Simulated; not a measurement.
Co: single-point calculation

Co (P6₃/mmc, 4 atoms in the cell), computed with DFT PBEsol, scalar-relativistic, plane waves, PAW, spin-polarised.

The structure derives from an entry of the Crystallography Open Database. It belongs to a series of runs on one base structure; here: the relaxed cell repeated 2 times. Figures and captions count atoms from 1; the log counts them from 0 in places.

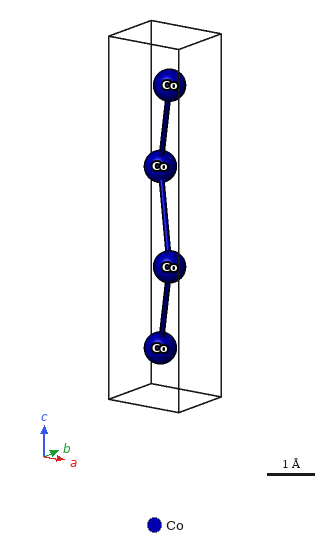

Figure 1. The input geometry (ball-and-stick view of the cell of the calculation, seen slightly off an axis). An atom can appear more than once, as a periodic image.

Input:
```yaml
crystal:
  lattice:
    - [2.4564223074, 0.0, 0.0]
    - [-1.2282111537, 2.1273241206, 0.0]
    - [0.0, 0.0, 7.93882722]
  atoms:
    - { symbol: Co, position: [0.3333333333, 0.6666666667, 0.125], spin: 1.8 }
    - { symbol: Co, position: [0.3333333333, 0.6666666667, 0.625], spin: 1.8 }
    - { symbol: Co, position: [0.6666666667, 0.3333333333, 0.375], spin: 1.8 }
    - { symbol: Co, position: [0.6666666667, 0.3333333333, 0.875], spin: 1.8 }
basis:
  ecutwfc: 420
kpoints:
  mp_grid: { grid: [30, 30, 8] }
hamiltonian:
  xc: pbesol
scf:
  occupations: { method: gaussian, width: 0.15 }
output:
  forces: true
  stress: true
  eigenvalues: true
  populations: true
magnetization:
  spin_polarized: true
```

Run on 2 threads of Arm Neoverse V2, 24 GiB of memory available, shared host.

Launch command:
```bash
dft run input.yaml --threads 2 --pin off --max-ram 5120MiB --backend cpu --events-out ev --progress --plain --runs-dir out
```

What the program printed:
```
Engine: dft, aarch64-unknown-linux-gnu
Pseudopotentials: kind: paw
Pseudopotential: Co, paw, valence charge 17, recommended cutoff 420 eV (normal), Co.paw
Functional definition: PBEsol
  exchange = pbesol_x
  correlation = pbesol_c
Crystal: 4 atoms, lattice volume = 41.485 Å³
Basis set: ecut = 420 eV, 765 PW (Γ), exchange–correlation on 36×36×108 points (8 copies of the dense FFT grid, shifted against one another)
Bands: 46, of which v1, the nominal top of the filled ones, is band 34 counted from 1 (33 counted from 0)
Symmetry: 48 space group operations
Space group: P63/mmc (ITA 194), of the structure as read, at distance tolerance 3.5e-5 Å
Magnetic group: BNS 194.263 (UNI 1493), of the structure as read, at distance tolerance 3.5e-5 Å
k-points: 455 of 7200
Non-local potential: Co, projectors of the file, l = 0: 3, l = 1: 2, l = 2: 3, l = 3: 1
PAW form: soft (Blöchl's): semilocal exchange-correlation on the pseudo side does not see the compensation charge
PAW frozen core: Co, regenerated for the run's functional, and the local potential with it (the file was generated under x = pbe(κ = 0.804, μ = 0.2195149727645171), c = pbe(β = 0.06672455060314922))
PAW one-centre angular grid: Co, 590 points (default); XC on 64 Gauss nodes
Initial density: superposition of atomic densities (chi_scale 0.1, normalization cell)
Starting moments: Σ|m| = 7.2 μB on 4 of 4 sites
Initial wavefunctions: pseudopotential atomic-orbital guess
Functional: x = pbesol(κ = 0.804, μ = 0.12345679012345678), c = pbesol(β = 0.046)
SCF iter   1: F=—  HF=-20371.296549 eV  |F-HF|=—  |Δ(HF+E_count)|=         —  Δρ=1.05e-1 (↑6.57e-2 ↓1.05e-1)  dr2=6.75e0  dr2_m=1.75e-1  M=6.488 μB ∫|m|=6.724 μB  β_m=0.30  ethr=3.10e-3  ⟨swp⟩=5.3  Hψ=133333  notcnv=0  defer=932
Mixer restart at iter 1: flushing history
preconditioner: auto → Kerker (q_TF=auto, 2.963 Å⁻¹)  [metal: Δε(μ)=0.001 eV  Ē_g=9.426 eV  σ=0.150 eV  W_gap=0.01  n_scr=12 (ndim 8)  ℏωp=34.6 eV  f_vac=0.000  D(μ)=3.83/eV (n_scr^D=52)]
spin=Collinear: Kerker preconditioning applied to the charge; magnetization (m = ρ↑ − ρ↓) channel mixes plain (no charge-response kernel on spin).
SCF iter   2: F=—  HF=-20369.039968 eV  |F-HF|=—  |Δ(HF+E_count)|=    2.26e0  Δρ=4.56e-2 (↑1.34e-2 ↓4.56e-2)  dr2=4.94e-1  dr2_m=2.78e-1  M=6.667 μB ∫|m|=6.992 μB  β_m=0.35  ethr=3.10e-3  ⟨swp⟩=2.1  Hψ=69544  notcnv=0  defer=3999
SCF iter   3: F=—  HF=-20370.249876 eV  |F-HF|=—  |Δ(HF+E_count)|=    1.21e0  Δρ=2.17e-2 (↑2.17e-2 ↓1.15e-2)  dr2=2.90e-2  dr2_m=8.98e-2  M=6.571 μB ∫|m|=6.977 μB  β_m=0.54  ethr=7.27e-4  ⟨swp⟩=1.8  Hψ=47808  notcnv=0  defer=4003
SCF iter   4: F=—  HF=-20371.566266 eV  |F-HF|=—  |Δ(HF+E_count)|=    1.32e0  Δρ=1.73e-2 (↑1.73e-2 ↓8.74e-3)  dr2=1.40e-1  dr2_m=9.40e-3  M=6.418 μB ∫|m|=6.903 μB  β_m=0.77  ethr=4.27e-5  ⟨swp⟩=2.0  Hψ=79800  notcnv=0  defer=4000
SCF iter   5: F=—  HF=-20371.978501 eV  |F-HF|=—  |Δ(HF+E_count)|=   4.12e-1  Δρ=5.81e-3 (↑5.81e-3 ↓2.97e-3)  dr2=2.20e-2  dr2_m=8.63e-4  M=6.307 μB ∫|m|=6.842 μB  β_m=0.89  ethr=4.27e-5  ⟨swp⟩=2.0  Hψ=80620  notcnv=0  defer=3997
SCF iter   6: F=—  HF=-20371.989487 eV  |F-HF|=—  |Δ(HF+E_count)|=   1.10e-2  Δρ=1.64e-3 (↑1.64e-3 ↓5.66e-4)  dr2=1.49e-3  dr2_m=1.53e-4  M=6.291 μB ∫|m|=6.839 μB  β_m=0.93  ethr=3.23e-5  ⟨swp⟩=2.2  Hψ=60358  notcnv=0  defer=3882
SCF iter   7: F=—  HF=-20371.990027 eV  |F-HF|=—  |Δ(HF+E_count)|=   5.40e-4  Δρ=5.46e-4 (↑4.28e-4 ↓5.46e-4)  dr2=2.19e-4  dr2_m=2.49e-6  M=6.284 μB ∫|m|=6.839 μB  β_m=0.97  ethr=2.19e-6  ⟨swp⟩=2.5  Hψ=69108  notcnv=0  defer=3556
SCF iter   8: F=—  HF=-20371.990129 eV  |F-HF|=—  |Δ(HF+E_count)|=   1.02e-4  Δρ=1.68e-4 (↑1.36e-4 ↓1.68e-4)  dr2=2.08e-5  dr2_m=2.02e-7  M=6.285 μB ∫|m|=6.840 μB  β_m=0.98  ethr=3.22e-7  ⟨swp⟩=2.0  Hψ=53846  notcnv=0  defer=3608
SCF iter   9: F=—  HF=-20371.990131 eV  |F-HF|=—  |Δ(HF+E_count)|=   1.78e-6  Δρ=1.51e-5 (↑1.51e-5 ↓7.88e-6)  dr2=1.49e-7  dr2_m=5.44e-9  M=6.286 μB ∫|m|=6.840 μB  β_m=0.99  ethr=3.06e-8  ⟨swp⟩=2.0  Hψ=56827  notcnv=0  defer=3641
SCF iter  10: F=—  HF=-20371.990131 eV  |F-HF|=—  |Δ(HF+E_count)|=   3.79e-8  Δρ=3.48e-6 (↑3.38e-6 ↓3.48e-6)  dr2=8.78e-9  dr2_m=6.54e-11  M=6.286 μB ∫|m|=6.840 μB  β_m=1.00  ethr=2.20e-10  ⟨swp⟩=2.0  Hψ=72154  notcnv=0  defer=3647
SCF iter  11: F=-20371.990131 eV  HF=-20371.990131 eV  |F-HF|=3.67e-10  |Δ(HF+E_count)|=   1.33e-9  Δρ=7.78e-7 (↑6.05e-7 ↓7.78e-7)  dr2=4.64e-10  dr2_m=5.52e-12  M=6.286 μB ∫|m|=6.840 μB  ethr=1.29e-11  ⟨swp⟩=6.8  Hψ=166906  notcnv=0
SCF 1 converged in 11 iterations: F = -20371.990131 eV  dr2 = 4.64e-10
  greatest PAW one-centre occupation: 1.001 electrons in one spin orbital (limit 2), on the Co atom at site 3 (counted from 0), in its partial waves of l = 1
```

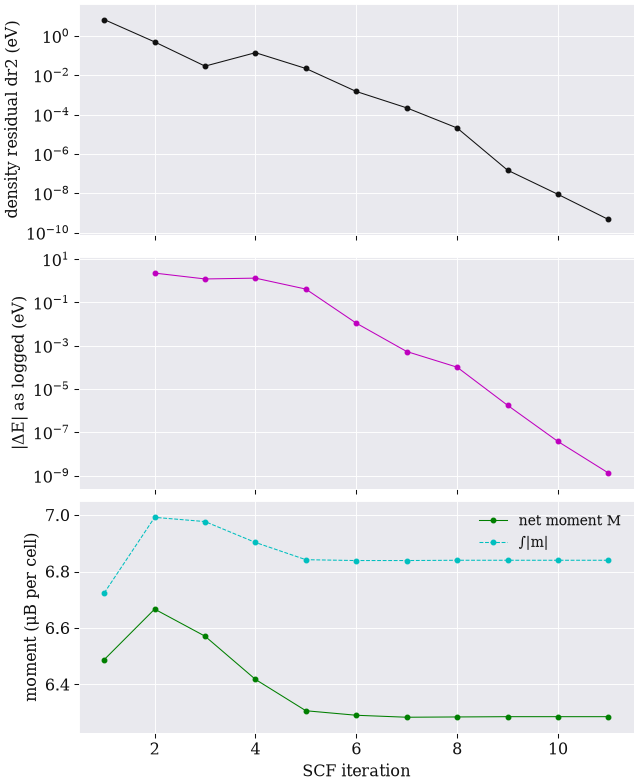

Figure 2. Convergence of the self-consistent field: density residual dr2, size of the energy change and magnetic moment against the SCF iteration. The residual comes down, with one marked jump up, by a factor of about 5, at step 4. The net moment goes from 6.5 to 6.3 μB per cell.

```
SCF converged after 11 iterations
Magnetization: 6.2858 μB (37.1429 up, 30.8571 down)
Absolute magnetization: 6.8427 μB (∫|ρ↑−ρ↓|, with the PAW one-centre terms)
Spin contamination: 0.0916 ħ² per cell (⟨S²⟩ above its minimum at these occupations)
Per-site moments (μB) at R_I (Å): [(1.6358990578599557, 1.0062292987253127), (1.6358990578599553, 1.0062292987253127), (1.635899057859955, 1.0062292987253127), (1.6358990578599544, 1.0062292987253127)]
Free energy (F): -20371.990131 eV
Harris-Foulkes:  -20371.990131 eV  (|F-HF|=3.67e-10)
Internal energy: -20371.953279 eV  (E = F + TS)
E sigma→0 (E₀):  -20371.971705 eV
Entropy (-TS):   -0.036852 eV (-9.213 meV/atom)
Fermi energy:    19.536621 eV
--- Per-component energies (eV) ---
  E_band       = -915.467457
  E_kinetic    = 1820.346714
  E_local      = -11069.450360  (includes V_loc(G=0)·N_el)
  E_nonlocal   = 1822.029323
  E_hartree    = 4640.075531
  E_xc         = -632.909300
  E_vxc        = -820.596703  (∫ρ·V_xc dr)
  E_paw        = -5930.243191  (= ΣΔE_a)
  E_vpaw       = -1947.950606  (= ΣTr[D̂ρ^β])
  E_aug_tail   = 0.000235  (compensation charges beyond the density's cutoff)
  E_ewald      = -11022.555908
  E_core_change = 0.753677  (= ΣΔE_core)
  E_smearing   = -0.036852  (= −TS)
  E_closure    = 0.000000  (closes the sum)
  Σ components = -20371.990131   (vs F -20371.990131, Δ=0.00e0)
--- Forces (eV/Å), atoms counted from 1 ---
  atom   1  Co    -0.00000000    -0.00000000     0.00000000
  atom   2  Co     0.00000000    -0.00000000     0.00000000
  atom   3  Co    -0.00000000     0.00000000    -0.00000000
  atom   4  Co     0.00000000     0.00000000    -0.00000000
  max |Σ_I F_I| component: 9.25e-18 eV/Å
--- Stress (GPa, compression-positive) ---
       -0.005065       0.000000      -0.000000
        0.000000      -0.005065      -0.000000
       -0.000000      -0.000000       0.035920
  P = ⅓ Tr σ = 0.0086 GPa (0.086 kbar)
--- Band table (eV; the first three rows and the last of 910) ---
  k-point 0 ↑: bands = ["-76.2208", "-76.1854", "-76.1854", "-76.1500", "-39.7840", "-39.5889", "-39.5889", "-39.4489", "-39.4489", "-39.4206", "-39.4206", "-39.4206", "-39.4206", "-39.3922", "-39.3922", "-39.3903", "10.1969", "12.5177", "12.5177", "14.1274", "16.5214", "16.5214", "16.8226", "16.8226", "16.8226", "16.8226", "16.8763", "16.8960", "16.8960", "17.2404", "17.2404", "17.6191", "17.6191", "18.4858", "18.4858", "18.4858", "18.4858", "18.8234", "18.8234", "19.2949", "26.2523", "34.9212", "34.9212", "41.6112", "42.3446", "42.3446"]
  k-point 1 ↑: bands = ["-76.2201", "-76.1923", "-76.1785", "-76.1507", "-39.7803", "-39.6272", "-39.5504", "-39.4484", "-39.4484", "-39.4261", "-39.4261", "-39.4150", "-39.4150", "-39.3942", "-39.3928", "-39.3928", "10.2380", "12.0439", "12.9810", "14.1200", "16.5249", "16.5929", "16.7867", "16.7867", "16.8648", "16.8733", "16.8733", "16.8827", "16.8827", "17.2282", "17.2282", "17.6478", "17.6478", "18.3692", "18.3692", "18.5861", "18.5861", "18.8215", "18.8215", "19.1280", "26.4973", "33.4276", "36.4397", "41.5954", "42.1383", "42.6177"]
  k-point 2 ↑: bands = ["-76.2181", "-76.1990", "-76.1719", "-76.1527", "-39.7692", "-39.6639", "-39.5133", "-39.4468", "-39.4468", "-39.4314", "-39.4314", "-39.4097", "-39.4097", "-39.4056", "-39.3944", "-39.3944", "10.3606", "11.5927", "13.3903", "14.0933", "16.5718", "16.7680", "16.7680", "16.7787", "16.8312", "16.8504", "16.8504", "16.9354", "16.9354", "17.1932", "17.1932", "17.7260", "17.7260", "18.2400", "18.2400", "18.6676", "18.6676", "18.6964", "18.8149", "18.8149", "27.1669", "31.9775", "37.9581", "41.5397", "42.0063", "42.9487"]
  k-point 454 ↓: bands = ["-74.1460", "-74.1460", "-74.1460", "-74.1460", "-37.7398", "-37.7398", "-37.7398", "-37.7398", "-37.7304", "-37.7304", "-37.6397", "-37.6397", "-37.5460", "-37.5460", "-37.5460", "-37.5460", "16.4627", "16.4627", "16.6204", "16.6204", "16.6204", "16.6204", "16.7376", "16.7376", "17.8702", "17.8702", "17.8702", "17.8702", "19.1401", "19.1401", "20.0929", "20.0929", "20.6049", "20.6049", "20.6049", "20.6049", "25.9058", "25.9058", "25.9555", "25.9555", "25.9555", "25.9555", "30.3466", "30.3466", "31.3746", "31.3746"]
--- Löwdin populations: 4 sites ---
  site symbol       q [e]    m [muB]
     0     Co     16.7817     1.6293
     1     Co     16.7817     1.6293
     2     Co     16.7817     1.6293
     3     Co     16.7817     1.6293
  spilling = 0.012842 (of n_electrons = 68.000000)
```

File populations.tsv:
```
# site	symbol	l	j	q_up	q_dn
# orbitals = lowdin
# n_electrons = 68.000000
# spilling = 0.012842
0	Co	0_3S	-	0.993027	0.993347
0	Co	0_4S	-	0.457164	0.493084
0	Co	1_3P	-	2.998666	2.998585
0	Co	2_3D	-	4.756629	3.091182
1	Co	0_3S	-	0.993027	0.993347
1	Co	0_4S	-	0.457164	0.493084
1	Co	1_3P	-	2.998666	2.998585
1	Co	2_3D	-	4.756629	3.091182
2	Co	0_3S	-	0.993027	0.993347
2	Co	0_4S	-	0.457164	0.493084
2	Co	1_3P	-	2.998666	2.998585
2	Co	2_3D	-	4.756629	3.091182
3	Co	0_3S	-	0.993027	0.993347
3	Co	0_4S	-	0.457164	0.493084
3	Co	1_3P	-	2.998666	2.998585
3	Co	2_3D	-	4.756629	3.091182
```

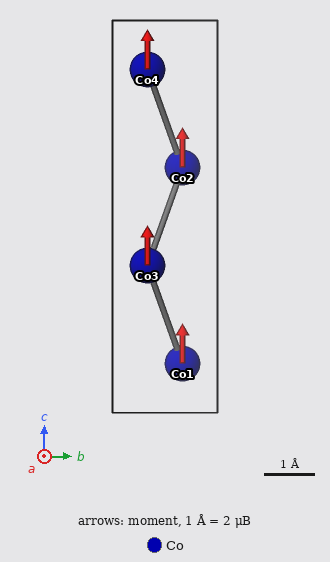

Figure 3. Magnetic moments of the sites as red arrows (ball-and-stick view of the cell of the calculation, along the a axis; atoms are numbered from 1 in the order of the input); small moments hardly show. The run is collinear, so the axis drawn is arbitrary. Site moments: all 4 Co atoms (1.64 μB). They are counted near the atoms and needn't add up to the moment of the cell.

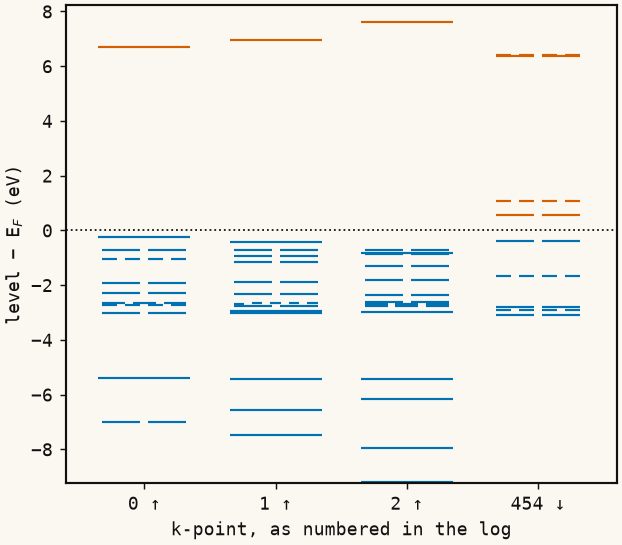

Figure 4. Kohn–Sham levels near the Fermi level (dotted) at the few k-points that the log prints; levels within 0.02 eV of each other stand side by side. The system is metallic on the full mesh.

Summary:

```csv
quantity,value
outcome,converged
space group (tolerance 0.01 Å),P6₃/mmc (194)
electrons treated,68
free energy,−20371.9901 eV
Fermi energy,19.537 eV
gap on the k-point mesh,none (metallic)
net moment of the cell,6.29 μB
integrated absolute moment,6.84 μB
pressure,0.01 GPa
largest force (length of the vector),under 0.001 eV/Å
wall time,76 s (CPU time 2.5 min)
peak memory,1.4 GiB
```
